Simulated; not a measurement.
# Band structure of Ac₂O₃

Ac₂O₃ in the trigonal space group P3̄m1, with a = 4.080 Å and c = 6.300 Å. The plot shows bands computed with PBEsol (a plane-wave cutoff of 590 eV and 6 × 6 × 4 k-points). Dots are the computed points. Zero is the top of the valence band.

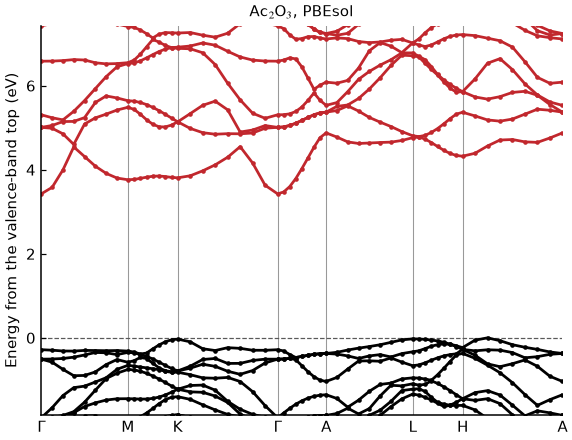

On the lines shown, the highest filled state is between H and A (about 25 % of the way from H), the lowest empty one at Γ. The gap between them is 3.43 eV and indirect; the smallest vertical gap is 3.71 eV, at Γ. Gaps from PBEsol tend to fall short of measured ones, often by a third or more.

| point | highest filled (eV) | lowest empty (eV) | difference (eV) |
| --- | --- | --- | --- |
| Γ | −0.28 | 3.43 | 3.71 |
| M | −0.31 | 3.76 | 4.08 |
| K | −0.03 | 3.81 | 3.84 |
| A | −0.37 | 4.88 | 5.25 |
| L | −0.02 | 4.76 | 4.79 |
| H | −0.23 | 4.32 | 4.55 |

Cost of the run (SCF, dense-mesh levels and bands, from a saved state, PBEsol, Ac2O3, 5 atoms, k-mesh 6×6×4, cutoff 590 eV, dense mesh 12×12×6): 13 s of wall time on 4 threads of Arm Neoverse V1, shared host. The earlier runs whose files it reads are not counted.
